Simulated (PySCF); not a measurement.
# AlH2I (SMILES [H][Al]([H])[I]) at 4 levels

Aim: a comparison of 4 runs (PBE0/STO-6G, r2SCAN/STO-6G, wB97X-V/STO-6G, CCSDT(Q)/STO-6G) of AlH2I. 

Program for the calculation: PySCF 2.14.0.

5 further runs of the same task are left out: 5 set aside as unsound or not needed.

## Step 1: The molecule

The species is AlH2I (4 atoms), meant as a singlet with charge 0. SMILES: `[H][Al]([H])[I]`. Geometry: a GFN2-xTB relaxation, a rough one for these elements and not checked as a minimum.

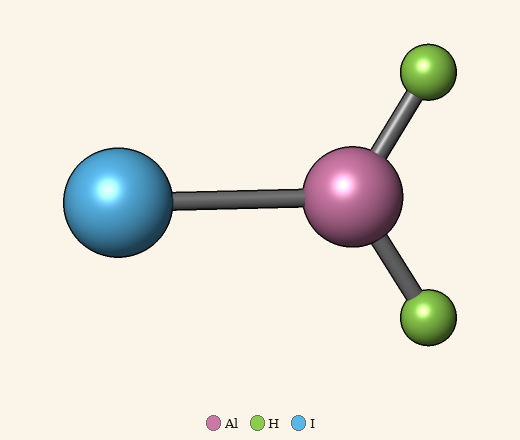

The structure, seen from a chosen angle (aluminium pink, hydrogen green, iodine blue).

## Step 2: The energy at PBE0/STO-6G (run 1)

job.py

```python
from pyscf import gto, dft

mol = gto.Mole()
mol.atom = 'Al 0.113430 0.189630 0.001250; H 1.649170 0.216880 0.010570; H -0.589150 1.555320 -0.022240; I -1.173450 -1.961840 0.010420'
mol.max_memory = 1860
mol.verbose = 4
mol.basis = 'sto-6g'
mol.build()

myscf = dft.RKS(mol)
myscf.xc = 'pbe0'
myscf.grids.level = 5
myscf.conv_tol = 1e-10
myscf.kernel()
if not myscf.converged:
    myscf = myscf.newton().run(myscf.mo_coeff, myscf.mo_occ)

e_tot = myscf.e_tot
print(f'total energy: {e_tot:.8f} hartree')
```

On the command line:

```sh
$ OMP_NUM_THREADS=1 python job.py
```

The log of the run:

```text
PySCF version 2.14.0

[INPUT] num. atoms = 4
[INPUT] num. electrons = 68
[INPUT] charge = 0
[INPUT] spin (= nelec alpha-beta = 2S) = 0
[INPUT] symmetry False subgroup None
[INPUT] Mole.unit = angstrom
[INPUT] Symbol           X                Y                Z      unit          X                Y                Z       unit  Magmom
[INPUT]  1 Al     0.113430000000   0.189630000000   0.001250000000 AA    0.214351634309   0.358348765001   0.002362157656 Bohr   0.0
[INPUT]  2 H      1.649170000000   0.216880000000   0.010570000000 AA    3.116479632849   0.409843801896   0.019974405137 Bohr   0.0
[INPUT]  3 H     -0.589150000000   1.555320000000  -0.022240000000 AA   -1.113332146288   2.939128836059  -0.042027509010 Bohr   0.0
[INPUT]  4 I     -1.173450000000  -1.961840000000   0.010420000000 AA   -2.217499120871  -3.707340300217   0.019690946218 Bohr   0.0

nuclear repulsion = 170.326962369566
number of shells = 18
number of NR pGTOs = 228
number of NR cGTOs = 38
basis = sto-6g
ecp = {}

******** <class 'pyscf.dft.rks.RKS'> ********
method = RKS
initial guess = minao
damping factor = 0
level_shift factor = 0
DIIS = <class 'pyscf.scf.diis.CDIIS'>
diis_start_cycle = 1
diis_space = 8
diis_damp = 0
SCF conv_tol = 1e-10
SCF conv_tol_grad = None
SCF max_cycles = 50
direct_scf = True
direct_scf_tol = 1e-13
XC library pyscf.dft.libxc version 7.0.0
    S. Lehtola, C. Steigemann, M. J.T. Oliveira, and M. A.L. Marques.,  SoftwareX 7, 1–5 (2018)
XC functionals = pbe0
radial grids:
    Treutler-Ahlrichs [JCP 102, 346 (1995); DOI:10.1063/1.469408] (M4) radial grids

becke partition: Becke, JCP 88, 2547 (1988); DOI:10.1063/1.454033
pruning grids: <function nwchem_prune>
grids dens level: 5
symmetrized grids: False
atomic radii adjust function: <function treutler_atomic_radii_adjust>
small_rho_cutoff = 0
Set gradient conv threshold to 1e-05
Initial guess from minao.
tot grids = 136952
init E= -7111.34762548843
  HOMO = -0.436558789923676  LUMO = -0.112132965857436  gap/eV = 8.82808
cycle= 1 E= -7130.17673716329  delta_E= -18.8  |g|= 0.31  |ddm|= 2.03
  HOMO = -0.124115328066113  LUMO = 0.0413007339950835  gap/eV = 4.50120
cycle= 2 E= -7130.21286096013  delta_E= -0.0361  |g|= 0.244  |ddm|= 1.54
  HOMO = -0.17328678335261  LUMO = 0.112753224534165  gap/eV = 7.78355
cycle= 3 E= -7130.24387269891  delta_E= -0.031  |g|= 0.0124  |ddm|= 0.623
  HOMO = -0.176433814814497  LUMO = 0.111717782474692  gap/eV = 7.84100
cycle= 4 E= -7130.24395407439  delta_E= -8.14e-05  |g|= 0.00196  |ddm|= 0.0307
  HOMO = -0.175505837435841  LUMO = 0.111781490009704  gap/eV = 7.81749
cycle= 5 E= -7130.24395664909  delta_E= -2.57e-06  |g|= 0.000219  |ddm|= 0.00632
  HOMO = -0.175543884250048  LUMO = 0.111797529821541  gap/eV = 7.81896
cycle= 6 E= -7130.24395669997  delta_E= -5.09e-08  |g|= 1.78e-05  |ddm|= 0.000947
  HOMO = -0.175537092127463  LUMO = 0.111792271075569  gap/eV = 7.81863
cycle= 7 E= -7130.24395670026  delta_E= -2.87e-10  |g|= 1.19e-06  |ddm|= 7.4e-05
  HOMO = -0.175537124122327  LUMO = 0.111792747039403  gap/eV = 7.81864
cycle= 8 E= -7130.24395670027  delta_E= -8.19e-12  |g|= 6.02e-08  |ddm|= 3.67e-06
  HOMO = -0.175537107894168  LUMO = 0.111792703483696  gap/eV = 7.81864
Extra cycle  E= -7130.24395670027  delta_E= -5.46e-12  |g|= 2.95e-08  |ddm|= 2.66e-07
converged SCF energy = -7130.24395670027
total energy: -7130.24395670 hartree
```

Run time: 9.9 s. Hardware: 1 thread of Arm Neoverse N1, shared host; peak memory 0.28 GiB.

## Step 3: A single-point energy at r2SCAN/STO-6G (run 2)

mol.xyz

```xyz
4

Al     0.113430     0.189630     0.001250
H      1.649170     0.216880     0.010570
H     -0.589150     1.555320    -0.022240
I     -1.173450    -1.961840     0.010420
```

input.py

```python
from pyscf import gto, dft

molecule = gto.Mole()
molecule.atom = 'mol.xyz'
molecule.spin = 0
molecule.verbose = 3
molecule.max_memory = 1860
molecule.basis = 'sto-6g'
molecule.build()

calc0 = dft.RKS(molecule)
calc0.xc = 'r2scan'
calc0.grids.level = 5
calc0.conv_tol = 1e-10
calc0.kernel()
if not calc0.converged:
    calc0 = calc0.newton().run(calc0.mo_coeff, calc0.mo_occ)

etot = calc0.e_tot
print('E(%s) = %.9f' % ('R2SCAN', etot))
```

On the command line:

```sh
$ OMP_NUM_THREADS=1 python input.py
```

The log of the run:

```text
converged SCF energy = -7130.8158994554
E(R2SCAN) = -7130.815899455
```

It took 12 s on 1 thread of Arm Neoverse N1, shared host; peak memory 0.28 GiB.

Run 3 isn't shown in full; the table further down has it.

## Step 4: The energy at CCSDT(Q)/STO-6G (run 4)

run.py

```python
from pyscf import gto, cc

mol = gto.M(
    atom='''
Al     0.214352     0.358349     0.002362
H      3.116480     0.409844     0.019974
H     -1.113332     2.939129    -0.042028
I     -2.217499    -3.707340     0.019691
''',
    unit='bohr',
    basis='sto-6g',
    verbose=4,
    max_memory=1860,
)

myscf = mol.RHF()
myscf.conv_tol = 1e-10
myscf.kernel()
if not myscf.converged:
    myscf = myscf.newton().run(myscf.mo_coeff, myscf.mo_occ)

mycc = cc.CCSDT(myscf, frozen=23)
mycc.kernel()
e_bracket, e_q = mycc.ccsdt_q()
energy = mycc.e_tot + e_q
print('Final energy', energy)
```

On the command line:

```sh
$ OMP_NUM_THREADS=1 python run.py
```

The log of the run:

```text
PySCF version 2.14.0

[INPUT] num. atoms = 4
[INPUT] num. electrons = 68
[INPUT] charge = 0
[INPUT] spin (= nelec alpha-beta = 2S) = 0
[INPUT] symmetry False subgroup None
[INPUT] Mole.unit = bohr
[INPUT] Symbol           X                Y                Z      unit          X                Y                Z       unit  Magmom
[INPUT]  1 Al     0.113430193515   0.189630124356   0.001249916572 AA    0.214352000000   0.358349000000   0.002362000000 Bohr   0.0
[INPUT]  2 H      1.649170194288   0.216880104832   0.010569785611 AA    3.116480000000   0.409844000000   0.019974000000 Bohr   0.0
[INPUT]  3 H     -0.589149922588   1.555320086754  -0.022240259821 AA   -1.113332000000   2.939129000000  -0.042028000000 Bohr   0.0
[INPUT]  4 I     -1.173449936038  -1.961839841132   0.010420028460 AA   -2.217499000000  -3.707340000000   0.019691000000 Bohr   0.0

nuclear repulsion = 170.326960126342
number of shells = 18
number of NR pGTOs = 228
number of NR cGTOs = 38
basis = sto-6g
ecp = {}

[... 35 lines left out ...]
converged SCF energy = -7127.82933933004
[... 16 lines left out ...]
WARN: A large `blksize` is being used, which may cause large memory consumption
[... 12 lines left out ...]
Init t2, MP2 energy = -7127.861514910256  E_corr(MP2) -0.032175580212
[... 12 lines left out ...]
RCCSDT converged
[... 5 lines left out ...]
Final energy -7127.876201211032
```

It took 11 s on 1 thread of Arm Neoverse N1, shared host; peak memory 0.13 GiB.

## Step 5: The series

```csv
run,level,nlc grid,integration grid,energy (Eh),dipole moment (D) of the reference,HOMO energy (eV),LUMO energy (eV),wall time
1,PBE0/STO-6G,–,5,-7130.243957,2.83,-4.78,3.04,9.9 s
2,r2SCAN/STO-6G,–,5,-7130.815899,2.67,-3.86,2.35,12 s
3,wB97X-V/STO-6G,1,5,-7130.312231,3.01,-7.09,5.46,58 s
4,CCSDT(Q)/STO-6G,–,–,-7127.876201,3.09,-7.19,7.52,11 s
```

## Step 6: What came out

```
                                           quantity           value
                                run 4: total energy  -7127.87620 Eh
        run 4: dipole moment (Hartree–Fock density)          3.09 D
         run 4: HOMO energy (Hartree–Fock orbitals)        -7.19 eV
         run 4: LUMO energy (Hartree–Fock orbitals)         7.52 eV
       run 4: HOMO–LUMO gap (Hartree–Fock orbitals)        14.71 eV
run 4: correlation energy (23 core orbitals frozen)       -46.9 mEh
                               run 4: T1 diagnostic           0.006
```

What this shows: Over runs 1, 2, 3 the dipole moment (its size) runs from 2.67 D (r2SCAN/STO-6G) to 3.01 D (wB97X-V/STO-6G). Over runs 1, 2, 3 the HOMO–LUMO gap runs from 6.21 eV (r2SCAN/STO-6G) to 12.55 eV (wB97X-V/STO-6G). Totals of different functionals can't be ranked against each other. In runs 1, 2, 3, 4 the basis is minimal, so the values are rough. In runs 1, 2, 3, 4 relativity is left out where basis or elements ask for it. All runs together took 91 s, the longest 58 s.
